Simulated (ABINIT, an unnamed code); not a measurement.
**How the form of the self-energy moves the gap of PbI2 (P-3m1)**

Aim: compare treatments of exchange, screening and correlation for the gap of PbI2 (P-3m1).

Program: ABINIT 10.8.3. Level of theory: PBE and many-body steps on it, plane waves. Results are calculated unless marked as measured.

### 1. Set-up

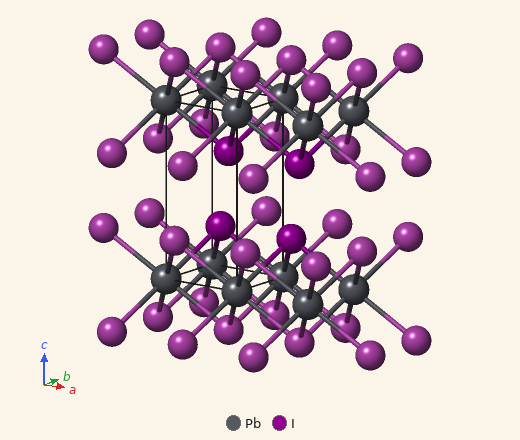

The starting structure, seen slightly off an axis (lead dark grey, iodine purple). 2×1×1 cells are drawn. Some periodic images of atoms are drawn too.

Structure file:

```cif
data_structure
_symmetry_space_group_name_H-M 'P 1'
_symmetry_Int_Tables_number 1
_cell_length_a 4.5550
_cell_length_b 4.5550
_cell_length_c 6.9770
_cell_angle_alpha 90.000
_cell_angle_beta 90.000
_cell_angle_gamma 120.000
_cell_volume 125.36
loop_
_atom_site_label
_atom_site_type_symbol
_atom_site_fract_x
_atom_site_fract_y
_atom_site_fract_z
_atom_site_occupancy
Pb1 Pb 0.00000 0.00000 0.00000 1
I2 I 0.33333 0.66667 0.26500 1
I3 I 0.66667 0.33333 0.73500 1
```

The cell and positions come from the Crystallography Open Database and are kept as given unless a step says otherwise. Spin-orbit coupling is left out unless a step names it.

### 2. Empty states on the mesh, 3×3×2 mesh, 728 bands

This step: ABINIT 10.8.3; DFT, PBE, plane waves, norm-conserving pseudopotentials.

The sums over transitions need many empty states on a uniform mesh; this step solves for them.

File run.abi:

```
acell 3*1.0 Angstrom
rprim 
  4.554999999978 0.000000000005 0.000000000000
  -2.277499999993 3.944745714217 0.000000000000
  0.000000000000 0.000000000000 6.977000000000
ntypat 2
znucl 82 53
natom 3
typat 1 2 2
xred 
  0.000000000000 0.000000000000 0.000000000000
  0.333333333333 0.666666666667 0.265000000000
  0.666666666667 0.333333333333 0.735000000000
pp_dirpath "pseudos"
pseudos "Pb.upf, I.upf"
ecut 34
ngkpt 3 3 2
nshiftk 1
shiftk 0 0 0
kptopt 1
chksymbreak 0
iscf -2
irdden 1
istwfk *1
nband 728
nbdbuf 66
tolwfr 1e-09
nstep 60
prtvol 0
indata_prefix "in"
outdata_prefix "out"
tmpdata_prefix "tmp"
```

Launch:

```sh
OMP_NUM_THREADS=2 mpirun -n 6 abinit run.abi > log
```

Numbers of over 12 decimals in the logs are rounded to 6 here.

Log:

```text
.Version 10.8.3 of ABINIT. v10.8.2 released Aug 2026.

 Symmetries : space group P-3 m 1 (#164); Bravais hP (primitive hexag.)
[... echo of the input left out ...]
== DATASET  1 ==================================================================
-   mpi_nproc: 6, omp_nthreads: 2 (-1 if OMP is not activated)

--- !DatasetInfo
iteration_state: {dtset: 1, }
dimensions: {natom: 3, nkpt: 6, mband: 728, nsppol: 1, nspinor: 1, nspden: 1, mpw: 8051, }
cutoff_energies: {ecut:  34.0, pawecutdg:  -1.0, }
[...]
6.43866    6.43866    6.44185    6.45098    6.45990    6.45994    6.46713    6.46721
   6.48401    6.55165    6.55542    6.55702    6.56356    6.56532    6.56930    6.58092
 prteigrs : prtvol=0 or 1, do not print more k-points.

== END DATASET(S) ==============================================================
================================================================================

 -outvars: echo values of variables after computation  --------
            nband         728
             nkpt           6
          spgroup         164
 [... the other variables as echoed above ...]

 Calculation completed.
```

Elapsed: 6.5 min, on 6 MPI ranks of Arm Neoverse V2, shared host; peak memory 1.1 GiB; 62 min of CPU time.

This step gave:

```
gap                                                           : 2.234 eV
k of the valence top                                          : 0, 0, 0.5
k of the conduction bottom                                    : 0, 0, 0.5
least direct gap                                              : 2.234 eV
k points computed                                             : 6
lowest point of the top converged band, above the valence top : 159.3616 eV
```

On this mesh the gap is 2.234 eV.

The density comes from a self-consistent run that is not shown.

### 3. Screening, 3×3×2 mesh, 291 bands, screening to 176.9 eV

The RPA dielectric matrix is built and inverted for each q.

This step: RPA screening on PBE, plane waves, norm-conserving pseudopotentials.

Edit run.abi of step 2 so:

```diff
@@ -21,10 +21,11 @@
 chksymbreak 0
-iscf -2
-irdden 1
 istwfk *1
-nband 728
-nbdbuf 66
-tolwfr 1e-09
-nstep 60
-prtvol 0
+occopt 1
+irdwfk 1
+optdriver 3
+nband 291
+ecuteps 6.5
+inclvkb 2
+awtr 1
+symchi 1
 indata_prefix "in"
```

Launch:

```sh
OMP_NUM_THREADS=1 mpirun -n 16 abinit run.abi > log
```

Log:

```text
.Version 10.8.3 of ABINIT. v10.8.2 released Aug 2026.

 Symmetries : space group P-3 m 1 (#164); Bravais hP (primitive hexag.)
[... echo of the input left out ...]
== DATASET  1 ==================================================================
-   mpi_nproc: 16, omp_nthreads: 1 (-1 if OMP is not activated)

--- !DatasetInfo
iteration_state: {dtset: 1, }
dimensions: {natom: 3, nkpt: 6, mband: 291, nsppol: 1, nspinor: 1, nspden: 1, mpw: 8051, }
cutoff_energies: {ecut:  34.0, pawecutdg:  -1.0, }
electrons: {nelect:   7.20000000E+01, charge:   0.00000000E+00, occopt:   1.00000000E+00, tsmear:   1.00000000E-02, }

 SCREENING: Calculation of the susceptibility and dielectric matrices

 Based on a program developped by R.W. Godby, V. Olevano, G. Onida, and L. Reining.
 Incorporated in ABINIT by V. Olevano, G.-M. Rignanese, and M. Torrent.
.Using double precision arithmetic ; gwpc =  8

[... cell and pseudopotentials left out ...]
--------------------------------------------------------------------------------

 ==== K-mesh for the wavefunctions ====
 Number of points in the irreducible wedge :     6
[... list of points left out ...]
 Together with 12 symmetry operations and time-reversal symmetry
 yields    18 points in the full Brillouin Zone.

 ==== Q-mesh for the screening function ====
 Number of points in the irreducible wedge :     6
[... list of points left out ...]
 Together with 12 symmetry operations and time-reversal symmetry
 yields    18 points in the full Brillouin Zone.

 setmesh: FFT mesh size selected  =    30x   30x   50
          total number of points  =        45000

 vcoul_init : cutoff-mode = AUXILIARY_FUNCTION
 q-points for optical limit:   1
     1)      0.000010    0.000020    0.000030

- screening: taking advantage of time-reversal symmetry
- Maximum band index for partially occupied states nbvw = 36
- Remaining bands to be divided among processors   nbcw = 255
- Number of bands treated by each node ~15

 Number of electrons calculated from density =   72.0000; Expected =   72.0000
 average of density, n =  0.085106
 r_s =    1.4103
 omega_plasma =   28.1407 [eV]

 calculating chi0 at frequencies [eV] :
  1    0.000000E+00    0.000000E+00
  2    0.000000E+00    2.814074E+01

--------------------------------------------------------------------------------
  q-point number  1        q = ( 0.000000, 0.000000, 0.000000) [r.l.u.]
--------------------------------------------------------------------------------
[... chi0 elements left out ...]
 For q-point:  0.000010 0.000020 0.000030
  dielectric constant =   6.0888
  dielectric constant without local fields =   7.5594

  Average fulfillment of the sum rule on Im[epsilon] for q-point    1 :     72.84  [%]
[... wings left out ...]
  q-point number  2        q = ( 0.333333, 0.000000, 0.000000) [r.l.u.]
--------------------------------------------------------------------------------
[... chi0 elements left out ...]
  Average fulfillment of the sum rule on Im[epsilon] for q-point    2 :     76.55  [%]

 [... 4 further q-points ...]
```

Wall time 95 s (16 MPI ranks); peak memory 6 GiB.

This step gave:

- ε∞ with local fields, on this mesh, along the program's q direction: 6.089
- the same without local fields: 7.559
- plasma frequency: 28.14 eV
- plane waves in the screening matrix: 651

Local fields lower ε∞ by 19 %. On a Γ-centred mesh this coarse the value itself is usually too large, while a short band sum pulls it down.

### 4. G0W0, Godby-Needs plasmon pole

The self-energy is evaluated for the states that the input lists, and the levels follow from it, in one-shot runs by the linearised quasiparticle equation.

This step: G0W0 on PBE, plane waves, norm-conserving pseudopotentials.

Edit run.abi of step 3 so:

```diff
@@ -24,8 +24,17 @@
 irdwfk 1
-optdriver 3
+optdriver 4
 nband 291
+gwcalctyp 0
+ecutsigx 34
+symsigma 1
+nkptgw 2
+kptgw 
+  0.0000000000 0.0000000000 0.5000000000
+  0.0000000000 0.0000000000 0.0000000000
+bdgw 
+  34 39
+  34 39
 ecuteps 6.5
-inclvkb 2
-awtr 1
-symchi 1
+irdscr 1
+ppmodel 1
 indata_prefix "in"
```

Log:

```text
.Version 10.8.3 of ABINIT. v10.8.2 released Aug 2026.

 Symmetries : space group P-3 m 1 (#164); Bravais hP (primitive hexag.)
[... echo of the input left out ...]
== DATASET  1 ==================================================================
-   mpi_nproc: 16, omp_nthreads: 1 (-1 if OMP is not activated)

--- !DatasetInfo
iteration_state: {dtset: 1, }
dimensions: {natom: 3, nkpt: 6, mband: 291, nsppol: 1, nspinor: 1, nspden: 1, mpw: 8051, }
cutoff_energies: {ecut:  34.0, pawecutdg:  -1.0, }
electrons: {nelect:   7.20000000E+01, charge:   0.00000000E+00, occopt:   1.00000000E+00, tsmear:   1.00000000E-02, }

 SIGMA: Calculation of the GW corrections

 Based on a program developped by R.W. Godby, V. Olevano, G. Onida, and L. Reining.
 Incorporated in ABINIT by V. Olevano, G.-M. Rignanese, and M. Torrent.
.Using double precision arithmetic ; gwpc =  8

[... cell and pseudopotentials left out ...]
--------------------------------------------------------------------------------

 ==== K-mesh for the wavefunctions ====
 Number of points in the irreducible wedge :     6
[... list of points left out ...]
 Together with 12 symmetry operations and time-reversal symmetry
 yields    18 points in the full Brillouin Zone.

 ==== Q-mesh for screening function ====
 Number of points in the irreducible wedge :     6
[... list of points left out ...]
 Together with 12 symmetry operations and time-reversal symmetry
 yields    18 points in the full Brillouin Zone.

 vcoul_init : cutoff-mode = AUXILIARY_FUNCTION
 q-points for optical limit:   1
     1)      0.000010    0.000020    0.000030
 setmesh: FFT mesh size selected  =    40x   40x   72
          total number of points  =       115200

 Number of electrons calculated from density =   72.0000; Expected =   72.0000
 average of density, n =  0.085106
 r_s =    1.4103
 omega_plasma =   28.1407 [eV]

 === KS Band Gaps ===
  >>>> For spin  1
   Minimum direct gap =   2.2338 [eV], located at k-point      :   0.0000  0.0000  0.5000
   Fundamental gap    =   2.2338 [eV], Top of valence bands at :   0.0000  0.0000  0.5000
                                       Bottom of conduction at :   0.0000  0.0000  0.5000
 SIGMA fundamental parameters:
 PLASMON POLE MODEL  1
 number of plane-waves for SigmaX                 8051
 number of plane-waves for SigmaC and W            651
 number of plane-waves for wavefunctions          8051
 number of bands                                   291
 number of independent spin polarizations            1
 number of spinorial components                      1
 number of k-points in IBZ                           6
 number of q-points in IBZ                           6
 number of symmetry operations                      12
 number of k-points in BZ                           18
 number of q-points in BZ                           18
 number of frequencies for dSigma/dE                 9
 frequency step for dSigma/dE [eV]                0.25
 number of omega for Sigma on real axis              0
 max omega for Sigma on real axis  [eV]           0.00
 zcut for avoiding poles [eV]                     0.10

 EPSILON^-1 parameters (SCR file):
 dimension of the eps^-1 matrix on file            651
 dimension of the eps^-1 matrix used               651
 number of plane-waves for wavefunctions          8051
 number of bands                                   291
 number of q-points in IBZ                           6
 number of frequencies                               2
 number of real frequencies                          1
 number of imag frequencies                          1

 matrix elements of self-energy operator (all in [eV])

 Perturbative Calculation

--- !SelfEnergy_ee
iteration_state: {dtset: 1, }
kpoint     : [   0.000,    0.000,    0.500, ]
spin       : 1
KS_gap     :    2.234
QP_gap     :    3.097
Delta_QP_KS:    0.863
data: !SigmaeeData |
     Band     E0 <VxcDFT>   SigX SigC(E0)      Z dSigC/dE  Sig(E)    E-E0       E
       34   3.214 -13.619 -16.284   1.677   0.797  -0.255 -14.407  -0.788   2.426
       35   3.214 -13.619 -16.284   1.677   0.797  -0.255 -14.407  -0.788   2.426
       36   3.966 -13.941 -15.803   1.098   0.803  -0.245 -14.554  -0.614   3.352
       37   6.200  -9.978  -6.277  -3.398   0.824  -0.214  -9.729   0.249   6.449
       38   7.163 -10.948  -7.106  -3.396   0.818  -0.222 -10.583   0.365   7.528
       39   7.163 -10.948  -7.106  -3.396   0.818  -0.222 -10.583   0.365   7.528

--- !SelfEnergy_ee
iteration_state: {dtset: 1, }
kpoint     : [   0.000,    0.000,    0.000, ]
spin       : 1
KS_gap     :    3.192
QP_gap     :    4.189
Delta_QP_KS:    0.997
data: !SigmaeeData |
     Band     E0 <VxcDFT>   SigX SigC(E0)      Z dSigC/dE  Sig(E)    E-E0       E
[...]
37   6.445 -10.167  -6.467  -3.372   0.821  -0.217  -9.897   0.270   6.715
       38   7.346 -11.220  -7.300  -3.443   0.816  -0.225 -10.830   0.390   7.736
       39   7.346 -11.220  -7.300  -3.443   0.816  -0.225 -10.830   0.390   7.736

== END DATASET(S) ==============================================================
================================================================================

 -outvars: echo values of variables after computation  --------
           etotal      0.0000000000E+00
            nband         291
             nkpt           6
          spgroup         164
 [... the other variables as echoed above ...]

 Calculation completed.
```

Run time: 26 s. Hardware: 16 MPI ranks; peak memory 5.5 GiB.

Numbers from this step:

```yaml
g0w0_gap_on_the_points_computed: 3.097 eV
starting_gap_on_the_mesh: 2.234 eV
k_of_the_valence_top: 0, 0, 0.5
k_of_the_conduction_bottom: 0, 0, 0.5
z_at_the_valence_top: 0.803
z_at_the_conduction_bottom: 0.824
least_direct_g0w0_gap_on_the_computed_points: 3.097 eV
```

The gap on the mesh goes from 2.23 eV to 3.10 eV, a correction of +0.86 eV.

### 5. G0W0, Engel-Farid plasmon pole

Edit run.abi of step 4 so:

```diff
@@ -38,3 +38,3 @@
 irdscr 1
-ppmodel 1
+ppmodel 4
 indata_prefix "in"
```

Log:

```text
.Version 10.8.3 of ABINIT. v10.8.2 released Aug 2026.

 Symmetries : space group P-3 m 1 (#164); Bravais hP (primitive hexag.)
[... echo of the input left out ...]
== DATASET  1 ==================================================================
-   mpi_nproc: 16, omp_nthreads: 1 (-1 if OMP is not activated)

--- !DatasetInfo
iteration_state: {dtset: 1, }
dimensions: {natom: 3, nkpt: 6, mband: 291, nsppol: 1, nspinor: 1, nspden: 1, mpw: 8051, }
cutoff_energies: {ecut:  34.0, pawecutdg:  -1.0, }
electrons: {nelect:   7.20000000E+01, charge:   0.00000000E+00, occopt:   1.00000000E+00, tsmear:   1.00000000E-02, }

 SIGMA: Calculation of the GW corrections

 Based on a program developped by R.W. Godby, V. Olevano, G. Onida, and L. Reining.
 Incorporated in ABINIT by V. Olevano, G.-M. Rignanese, and M. Torrent.
.Using double precision arithmetic ; gwpc =  8

[... cell and pseudopotentials left out ...]
--------------------------------------------------------------------------------

 ==== K-mesh for the wavefunctions ====
 Number of points in the irreducible wedge :     6
[... list of points left out ...]
 Together with 12 symmetry operations and time-reversal symmetry
 yields    18 points in the full Brillouin Zone.

 ==== Q-mesh for screening function ====
 Number of points in the irreducible wedge :     6
[... list of points left out ...]
 Together with 12 symmetry operations and time-reversal symmetry
 yields    18 points in the full Brillouin Zone.

 vcoul_init : cutoff-mode = AUXILIARY_FUNCTION
 q-points for optical limit:   1
     1)      0.000010    0.000020    0.000030
 setmesh: FFT mesh size selected  =    40x   40x   72
          total number of points  =       115200

 Number of electrons calculated from density =   72.0000; Expected =   72.0000
[...]
number of omega for Sigma on real axis              0
 max omega for Sigma on real axis  [eV]           0.00
 zcut for avoiding poles [eV]                     0.10

 EPSILON^-1 parameters (SCR file):
 dimension of the eps^-1 matrix on file            651
 dimension of the eps^-1 matrix used               651
 number of plane-waves for wavefunctions          8051
 number of bands                                   291
 number of q-points in IBZ                           6
 number of frequencies                               2
 number of real frequencies                          1
 number of imag frequencies                          1

 matrix elements of self-energy operator (all in [eV])

 Perturbative Calculation

--- !SelfEnergy_ee
iteration_state: {dtset: 1, }
kpoint     : [   0.000,    0.000,    0.500, ]
spin       : 1
KS_gap     :    2.234
QP_gap     :    3.180
Delta_QP_KS:    0.946
data: !SigmaeeData |
     Band     E0 <VxcDFT>   SigX SigC(E0)      Z dSigC/dE  Sig(E)    E-E0       E
       34   3.214 -13.619 -16.284   1.472   0.793  -0.260 -14.565  -0.946   2.267
       35   3.214 -13.619 -16.284   1.472   0.793  -0.260 -14.565  -0.946   2.267
       36   3.966 -13.941 -15.803   0.859   0.802  -0.247 -14.746  -0.805   3.161
[...]
--- !SelfEnergy_ee
iteration_state: {dtset: 1, }
kpoint     : [   0.000,    0.000,    0.000, ]
spin       : 1
KS_gap     :    3.192
QP_gap     :    4.237
Delta_QP_KS:    1.045
data: !SigmaeeData |
     Band     E0 <VxcDFT>   SigX SigC(E0)      Z dSigC/dE  Sig(E)    E-E0       E
[...]
38   7.346 -11.220  -7.300  -3.548   0.816  -0.226 -10.917   0.304   7.650
       39   7.346 -11.220  -7.300  -3.548   0.816  -0.226 -10.917   0.304   7.650

== END DATASET(S) ==============================================================
================================================================================

 -outvars: echo values of variables after computation  --------
           etotal      0.0000000000E+00
            nband         291
             nkpt           6
          spgroup         164
 [... the other variables as echoed above ...]

 Calculation completed.
```

Elapsed: 22 s, on 16 MPI ranks; peak memory 4.3 GiB; 5.7 min of CPU time.

This step gave:

- G0W0 gap on the points computed: 3.18 eV
- starting gap on the mesh: 2.234 eV
- k of the valence top: 0, 0, 0.5
- k of the conduction bottom: 0, 0, 0.5
- Z at the valence top: 0.802
- Z at the conduction bottom: 0.826
- least direct G0W0 gap on the computed points: 3.18 eV

Against G0W0 in ABINIT (3×3×2 mesh, 291 bands, screening to 176.9 eV, Godby-Needs plasmon pole), the gap moves by +0.083 eV.

(Part 1 of 2 ends here.)

[Paths, hosts, dates, memory and timing lines, banners, echoed tables and standing remarks are left out of the program output.]

[Logs are printed without paths, hosts, clocks, repeated set-up lines and the standing remarks that a program may print on its own settings, such as how far it seeks lower states.]

[Runs of the session that timed out or met a known fault of the program may be left out.]

[Hosts, paths, dates, database ids (printed as entryN), source tags and the programs' standing remarks are cut or masked in the printed files.]

[G0W0 gaps are taken among the corrected bands and points alone; a level outside them can change the order at an edge.]

[Where the unnamed code stands beside ABINIT at settings called matched, ABINIT's density can come from a denser mesh and the files from another edition; pairs whose starting gaps differed by over 0.03 eV were left out, so agreement reads better than it is.]
